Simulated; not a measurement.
# CH6ClNSi: a spread of methods and bases

How do the results and run time of CH6ClNSi respond when the settings are drawn wide?

The runs use an electronic-structure code, Gaussian basis; the settings change from run to run.

### 1 The geometry

The geometry comes from an earlier relaxation with PBE0-D4 in a triple-zeta def2 set; it is a stationary point, not always the lowest conformer.

SMILES `NC[SiH2]Cl`, 10 atoms, charge 0, spin multiplicity 1.

Atoms are counted from 1 here; the program's logs count them from 0.

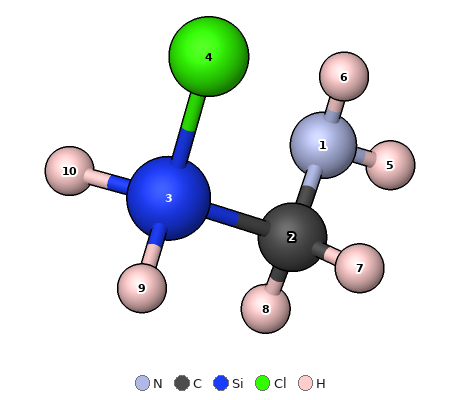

The structure; nitrogen light blue, carbon dark grey, silicon blue, chlorine green, hydrogen pink; atoms are numbered from 1 in the order of the file.

### 2 HSE06/aug-cc-pVTZ

Set apart from the defaults: finite nuclei, D3(BJ) dispersion.

Input file in.yaml:

```yaml
crystal:
  periodic: [false, false, false]
  atoms:
    - {symbol: N, position_ang: [-1.432290, 0.416440, 0.172709]}
    - {symbol: C, position_ang: [-0.322037, 0.005402, -0.672303]}
    - {symbol: Si, position_ang: [1.110816, -0.588157, 0.373477]}
    - {symbol: Cl, position_ang: [1.661542, 0.945036, 1.644409]}
    - {symbol: H, position_ang: [-2.215316, 0.740304, -0.380219]}
    - {symbol: H, position_ang: [-1.157599, 1.176819, 0.781821]}
    - {symbol: H, position_ang: [0.041219, 0.768211, -1.379875]}
    - {symbol: H, position_ang: [-0.628743, -0.856965, -1.277935]}
    - {symbol: H, position_ang: [2.284698, -0.910257, -0.475290]}
    - {symbol: H, position_ang: [0.740810, -1.748034, 1.216207]}
basis:
  gaussian: {orbitals: aug-cc-pVTZ, nuclear_model: gaussian}
hamiltonian: {xc: {name: HSE06}, dispersion: d3bj}
output: {forces: true}
```

Started as:

```
$ dft run in.yaml --threads 2 --pin off --events-out ev --progress --plain --max-ram 4352MiB
```

What it wrote, shortened:

```text
Functional definition: HSE06
  name "HSE06"
  cite "Heyd, Scuseria & Ernzerhof, J. Chem. Phys. 118, 8207 (2003) doi:10.1063/1.1564060"
  cite "Krukau, Vydrov, Izmaylov & Scuseria, J. Chem. Phys. 125, 224106 (2006) doi:10.1063/1.2404663"
  cite "Heyd & Scuseria, J. Chem. Phys. 120, 7274 (2004) doi:10.1063/1.1668634"
  cite "Ernzerhof & Perdew, J. Chem. Phys. 109, 3313 (1998) doi:10.1063/1.476928"
  cite "Perdew, Burke & Ernzerhof, Phys. Rev. Lett. 77, 3865 (1996) doi:10.1103/PhysRevLett.77.3865"
  parent pbe
[...]
  # The whole range is PBE's own exchange, as in plane waves. The composition of these papers is wPBEh.
[...]
1516 factors; their error is unknown
134 factors; integrals over basis functions are off by at most 1.5e-6 eV
[...]
mean field -23017.20384134 eV, -845.8666395481 hartree, gradient 1.4e-5 eV, S^2 0.000000; 0 other end points of the search recorded, 0 dependent functions left out
[...]
reference -23017.20390472 eV, -845.8666418772 hartree; 25, 25 occupied and 305, 305 virtual orbitals, 1516 factors
Total energy: -23017.35712131 eV, -845.8722724833 hartree
Atom 0 at    -1.432290     0.416440     0.172709 Å, force    -0.030812     0.037629    -0.002558 eV/Å
Atom 1 at    -0.322037     0.005402    -0.672303 Å, force    -0.038945    -0.000323    -0.110958 eV/Å
Atom 2 at     1.110816    -0.588157     0.373477 Å, force     0.002921    -0.122410    -0.084484 eV/Å
Atom 3 at     1.661542     0.945036     1.644409 Å, force     0.056190     0.139611     0.123282 eV/Å
Atom 4 at    -2.215316     0.740304    -0.380219 Å, force     0.010318    -0.000912     0.021175 eV/Å
Atom 5 at    -1.157599     1.176819     0.781821 Å, force    -0.021949    -0.008630    -0.007577 eV/Å
Atom 6 at     0.041219     0.768211    -1.379875 Å, force    -0.016627    -0.018990     0.028339 eV/Å
Atom 7 at    -0.628743    -0.856965    -1.277935 Å, force     0.002495     0.026513     0.017089 eV/Å
Atom 8 at     2.284698    -0.910257    -0.475290 Å, force     0.045559    -0.011732    -0.022060 eV/Å
Atom 9 at     0.740810    -1.748034     1.216207 Å, force    -0.009149    -0.040757     0.037752 eV/Å
Dipole moment:    -0.165868     0.022846    -0.394025 e Å
```

It took 10 s on 2 threads of INTEL XEON PLATINUM 8581C at 2.10GHz, shared host; peak memory 1.3 GiB.

Largest force 0.195 eV/Å, dipole 2.06 D.

### 3 B97M-V/cc-pVTZ-DK

This run has atoms shaken by 0.03 Å.

Input file in.yaml:

```yaml
crystal:
  periodic: [false, false, false]
  atoms:
    - {symbol: N, position_ang: [-1.434047, 0.420993, 0.163924]}
    - {symbol: C, position_ang: [-0.395779, -0.015614, -0.649408]}
    - {symbol: Si, position_ang: [1.064780, -0.618871, 0.425504]}
    - {symbol: Cl, position_ang: [1.641960, 0.938973, 1.682575]}
    - {symbol: H, position_ang: [-2.209748, 0.756613, -0.419535]}
    - {symbol: H, position_ang: [-1.144115, 1.130224, 0.732951]}
    - {symbol: H, position_ang: [0.067555, 0.795726, -1.380612]}
    - {symbol: H, position_ang: [-0.587372, -0.834033, -1.261870]}
    - {symbol: H, position_ang: [2.287256, -0.918344, -0.474531]}
    - {symbol: H, position_ang: [0.724344, -1.720232, 1.244540]}
basis:
  gaussian: {orbitals: cc-pVTZ-DK}
hamiltonian: {xc: {name: B97M-V}}
```

Launched as before.

What it wrote, shortened:

```text
Functional definition: B97M-V
  name "B97M-V"
  cite "Mardirossian & Head-Gordon, J. Chem. Phys. 142, 074111 (2015) doi:10.1063/1.4907719"
  cite "Becke, J. Chem. Phys. 107, 8554 (1997) doi:10.1063/1.475007"
  cite "Vydrov & Van Voorhis, J. Chem. Phys. 133, 244103 (2010) doi:10.1063/1.3521275"
  # Of w^i u^j: cxij and so on, Table III.
[...]
  gx(w, u) = cx00 + cx01*u + cx02*u^2 + (cx10 + cx11*u)*w
  gss(w, u) = css00 + css02*u^2 + css10*w + (css32*w^3 + css42*w^4)*u^2
  gos(w, u) = cos00 + cos01*u + cos03*u^3 + cos10*w + cos32*w^3*u^2
[...]
      + integral(e_c_pw_mod_opposite_spin*gos(b97_w_opposite, b97_u_opposite)) + vv10(b, c)
1250 factors; their error is unknown
[...]
mean field -23078.10583211 eV, -848.1047464281 hartree, gradient 3.4e-5 eV, S^2 0.000000; 0 other end points of the search recorded, 0 dependent functions left out
reference -23078.10589032 eV, -848.1047485672 hartree; 25, 25 occupied and 187, 187 virtual orbitals, 1250 factors
Total energy: -23078.10589032 eV, -848.1047485672 hartree
Relativity: scalar
```

Wall time 5.5 s (2 threads of INTEL XEON PLATINUM 8581C at 2.10GHz, shared host).

### 4 SPW92/def2-TZVPP

Options: relativity set to scalar, high accuracy.

Input file in.yaml:

```yaml
crystal:
  periodic: [false, false, false]
  atoms:
    - {symbol: N, position_ang: [-1.432290, 0.416440, 0.172709]}
    - {symbol: C, position_ang: [-0.322037, 0.005402, -0.672303]}
    - {symbol: Si, position_ang: [1.110816, -0.588157, 0.373477]}
    - {symbol: Cl, position_ang: [1.661542, 0.945036, 1.644409]}
    - {symbol: H, position_ang: [-2.215316, 0.740304, -0.380219]}
    - {symbol: H, position_ang: [-1.157599, 1.176819, 0.781821]}
    - {symbol: H, position_ang: [0.041219, 0.768211, -1.379875]}
    - {symbol: H, position_ang: [-0.628743, -0.856965, -1.277935]}
    - {symbol: H, position_ang: [2.284698, -0.910257, -0.475290]}
    - {symbol: H, position_ang: [0.740810, -1.748034, 1.216207]}
basis:
  gaussian: {orbitals: def2-TZVPP}
hamiltonian: {xc: {name: SPW92}, pseudopotentials: {relativity: scalar}}
accuracy: high
```

The command is unchanged.

What it wrote:

```text
Functional definition: SPW92
  name "SPW92"
  cite "Dirac, Proc. Camb. Phil. Soc. 26, 376 (1930) doi:10.1017/S0305004100016108"
  cite "Slater, Phys. Rev. 81, 385 (1951) doi:10.1103/PhysRev.81.385"
  cite "Perdew & Wang, Phys. Rev. B 45, 13244 (1992) doi:10.1103/PhysRevB.45.13244"
  exchange = slater_x
  correlation = pw_c
4002 factors; integrals over basis functions are off by at most 3.2e-8 eV
mean field evaluation 1: about -22970.7576 eV, gradient 7.5e1 eV
mean field evaluation 2: about -22890.7128 eV, gradient 1.6e2 eV
mean field evaluation 4: about -22982.5233 eV, gradient 1.3e1 eV
mean field evaluation 8: about -22982.9502 eV, gradient 4.3e-1 eV
mean field evaluation 16: about -22982.9468 eV, gradient 3.3e-4 eV
mean field -22982.94679885 eV, -844.6077164567 hartree, gradient 2.3e-8 eV, S^2 0.000000; 0 other end points of the search recorded, 0 dependent functions left out
reference -22982.94680267 eV, -844.6077165972 hartree; 25, 25 occupied and 205, 205 virtual orbitals, 4002 factors
Total energy: -22982.94680267 eV, -844.6077165972 hartree
Relativity: scalar
```

Wall time 9.5 s (2 threads of INTEL XEON PLATINUM 8581C at 2.10GHz, shared host); peak memory 1.3 GiB.

### 5 RPBE/6-31G

This run has multiplicity 3, restricted open-shell orbitals, finite nuclei, D4 dispersion.

Edit in.yaml of step 4 so:

```diff
@@ -14,4 +14,5 @@
 basis:
-  gaussian: {orbitals: def2-TZVPP}
-hamiltonian: {xc: {name: SPW92}, pseudopotentials: {relativity: scalar}}
-accuracy: high
+  gaussian: {orbitals: 6-31G, nuclear_model: gaussian}
+magnetization: {spin_polarized: false, initial_magnetization: 2}
+hamiltonian: {xc: {name: RPBE}, dispersion: d4}
+output: {forces: true}
```

Launched as before.

What it wrote, shortened:

```text
Functional definition: RPBE
  name "RPBE"
  cite "Hammer, Hansen & Nørskov, Phys. Rev. B 59, 7413 (1999) doi:10.1103/PhysRevB.59.7413"
  cite "Perdew, Burke & Ernzerhof, Phys. Rev. Lett. 77, 3865 (1996) doi:10.1103/PhysRevLett.77.3865"
[...]
731 factors; integrals over basis functions are off by at most 2.1e-4 eV
[...]
mean field -23015.02101346 eV, -845.7864221033 hartree, gradient 1.1e-6 eV, S^2 2.000000; 10 other end points of the search recorded, 0 dependent functions left out
[...]
reference -23015.02105308 eV, -845.7864235592 hartree; 26, 24 occupied and 30, 32 virtual orbitals, 731 factors
Total energy: -23015.77019527 eV, -845.8139540267 hartree
Atom 0 at    -1.432290     0.416440     0.172709 Å, force     1.181958     0.990609    -1.299869 eV/Å
Atom 1 at    -0.322037     0.005402    -0.672303 Å, force    -1.157315    -1.477417    -0.742119 eV/Å
Atom 2 at     1.110816    -0.588157     0.373477 Å, force     0.519553    -4.033932    -1.929425 eV/Å
Atom 3 at     1.661542     0.945036     1.644409 Å, force     1.531487     4.172081     3.257839 eV/Å
Atom 4 at    -2.215316     0.740304    -0.380219 Å, force    -2.233391    -0.501957    -0.650162 eV/Å
Atom 5 at    -1.157599     1.176819     0.781821 Å, force     0.468043     0.713081     1.666468 eV/Å
Atom 6 at     0.041219     0.768211    -1.379875 Å, force     0.390792     0.375791     0.208791 eV/Å
Atom 7 at    -0.628743    -0.856965    -1.277935 Å, force    -0.679051     0.129623    -0.266860 eV/Å
Atom 8 at     2.284698    -0.910257    -0.475290 Å, force     0.412154     0.217022    -0.234902 eV/Å
Atom 9 at     0.740810    -1.748034     1.216207 Å, force    -0.434230    -0.584902    -0.009761 eV/Å
Dipole moment:    -0.811510     0.259991    -0.608218 e Å
```

It took 4.3 s on 2 threads of INTEL XEON PLATINUM 8581C at 2.10GHz, shared host.

Largest force 5.510 eV/Å, dipole 5.03 D.

### 6 B3LYP/def2-SVPD

Options: charge -1, multiplicity 2, restricted open-shell orbitals, atoms shaken by 0.15 Å, high accuracy, the search for lower states set to off.

Input file in.yaml:

```yaml
crystal:
  periodic: [false, false, false]
  atoms:
    - {symbol: N, position_ang: [-1.524046, 0.192417, 0.063485]}
    - {symbol: C, position_ang: [-0.563602, 0.174016, -0.816538]}
    - {symbol: Si, position_ang: [1.181231, -0.639058, 0.339596]}
    - {symbol: Cl, position_ang: [1.460877, 1.108614, 1.564108]}
    - {symbol: H, position_ang: [-2.340922, 0.868874, -0.307425]}
    - {symbol: H, position_ang: [-1.162238, 1.060892, 0.956998]}
    - {symbol: H, position_ang: [0.176309, 0.818854, -1.471008]}
    - {symbol: H, position_ang: [-0.704526, -0.941326, -1.250612]}
    - {symbol: H, position_ang: [2.396728, -0.682630, -0.261942]}
    - {symbol: H, position_ang: [0.522237, -1.480748, 1.195303]}
basis:
  gaussian: {orbitals: def2-SVPD}
total_charge: -1
magnetization: {spin_polarized: false, initial_magnetization: 1}
hamiltonian: {xc: {name: B3LYP}}
accuracy: high
scf: {lower_state_search: off}
output: {forces: true}
```

Launched as before.

What it wrote, shortened:

```text
Functional definition: B3LYP
  name "B3LYP"
  cite "Stephens, Devlin, Chabalowski & Frisch, J. Phys. Chem. 98, 11623 (1994) doi:10.1021/j100096a001"
  cite "Becke, Phys. Rev. A 38, 3098 (1988) doi:10.1103/PhysRevA.38.3098"
  cite "Lee, Yang & Parr, Phys. Rev. B 37, 785 (1988) doi:10.1103/PhysRevB.37.785"
  cite "Vosko, Wilk & Nusair, Can. J. Phys. 58, 1200 (1980) doi:10.1139/p80-159"
[...]
2820 factors; integrals over basis functions are off by at most 3.9e-9 eV
[...]
mean field -23014.71269738 eV, -845.7750916960 hartree, gradient 5.1e-8 eV, S^2 0.750000; 0 other end points of the search recorded, 0 dependent functions left out
[...]
reference -23014.71273762 eV, -845.7750931748 hartree; 26, 25 occupied and 113, 114 virtual orbitals, 2820 factors
Total energy: -23014.71273762 eV, -845.7750931748 hartree
[...]
Atom 1 at    -0.563602     0.174016    -0.816538 Å, force     8.026599    -5.844784    -3.908263 eV/Å
Atom 2 at     1.181231    -0.639058     0.339596 Å, force    -3.779187     0.976801    -2.786371 eV/Å
Atom 3 at     1.460877     1.108614     1.564108 Å, force     0.240628     1.499897     1.074729 eV/Å
Atom 4 at    -2.340922     0.868874    -0.307425 Å, force     1.045616    -1.690428     0.779347 eV/Å
Atom 5 at    -1.162238     1.060892     0.956998 Å, force    -1.194526    -2.792302    -2.202002 eV/Å
Atom 6 at     0.176309     0.818854    -1.471008 Å, force    -2.389804     0.023711     0.899326 eV/Å
Atom 7 at    -0.704526    -0.941326    -1.250612 Å, force     0.874930     2.186076    -0.547792 eV/Å
Atom 8 at     2.396728    -0.682630    -0.261942 Å, force     2.881291    -0.220101    -0.985397 eV/Å
Atom 9 at     0.522237    -1.480748     1.195303 Å, force    -0.676849    -1.875748     1.912120 eV/Å
Dipole moment:    -0.110738     0.484603     0.039979 e Å
Checks for a lower state left out: stability, starts, cluster_reference, orbital_swaps, neighbouring_geometries, increment
```

Run time: 11 s. Hardware: 2 threads of INTEL XEON PLATINUM 8581C at 2.10GHz, shared host; peak memory 0.59 GiB.

Largest force 10.880 eV/Å.

(Continued in part 2 of 2.)

Hardware for the timed runs behind this: 2 threads of Intel Xeon Platinum 8581C. The machines were shared, and the program was a development build.
